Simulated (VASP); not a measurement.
# Band structure of CdS, by element

Greenockite (CdS) (space group P6₃mc, No. 186), a = 4.137 Å and c = 6.714 Å. Computed with LDA in VASP (a plane-wave cutoff of 350 eV and 9 × 9 × 6 k-points). The size of the dots shows how much of each state lies on each element, as shares of the weight projected on atoms.

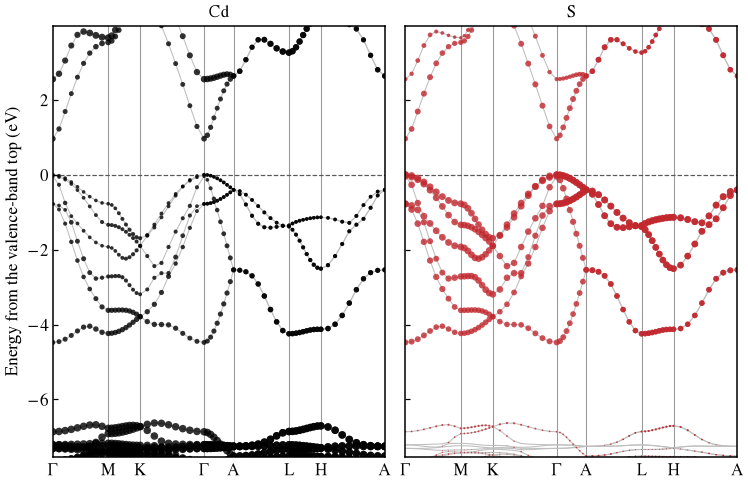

At the valence-band top, at Γ, 79 % of the weight lies on S and 21 % on Cd. At the conduction-band bottom, at Γ, 54 % of the weight lies on Cd and 46 % on S. Both band edges lie at Γ on this path. The gap is 0.96 eV and direct on this path, to within 0.01 eV. LDA as a rule gives too small a gap, so the measured one is probably larger. Spin–orbit coupling isn't included.

The run (VASP, SCF and bands, LDA, CdS, 4 atoms, k-mesh 9×9×6, cutoff 350 eV) took 17 s on 8 MPI ranks of AMD EPYC 9R45 (Zen 5), shared host.
